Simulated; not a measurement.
# Cl on the F site in CaF₂: how the atoms around it move

Cl on the F site in CaF₂, a crystal with space group Fm3̄m: charge state +1, in a supercell of 81 atoms whose total spin moment was set to 1 μB. The atoms were relaxed with PBEsol.

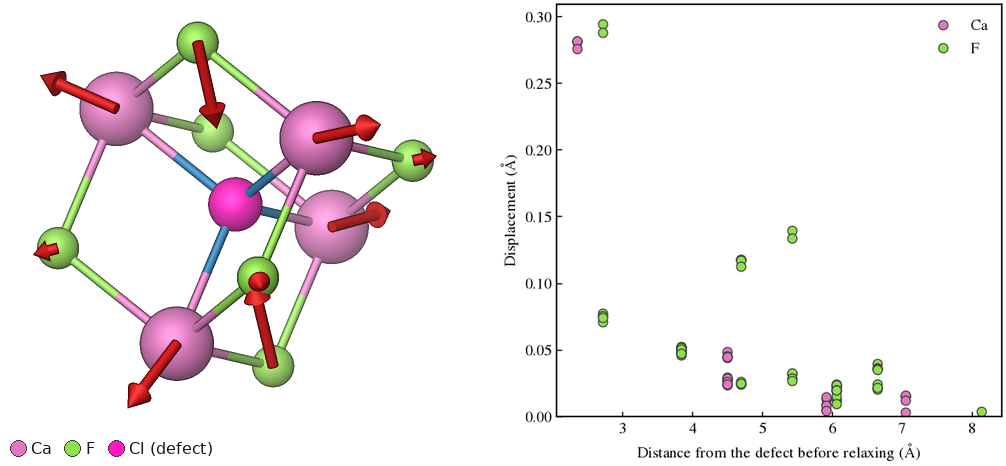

Left: the surroundings of the defect before relaxing, with arrows 5 times as long as the displacements. Right: how far each other atom moves.

The nearest neighbours of the Cl atom are four Ca. Their distance from it grows from 2.35 to 2.61 Å on average. Two F from farther out come as near as that, 2.42 Å away. The largest displacement of another atom is 0.29 Å; beyond 5.7 Å, half the shortest distance between a defect and its periodic image, no atom moves by more than 0.04 Å.

Cost of the run (relaxation of atoms, PBEsol, spin-polarised, Ca27ClF53, 81 atoms, charge +1, k-mesh 1×1×1, cutoff 420 eV): 9.4 min of wall time on 4 threads of Arm Neoverse V2, shared host.
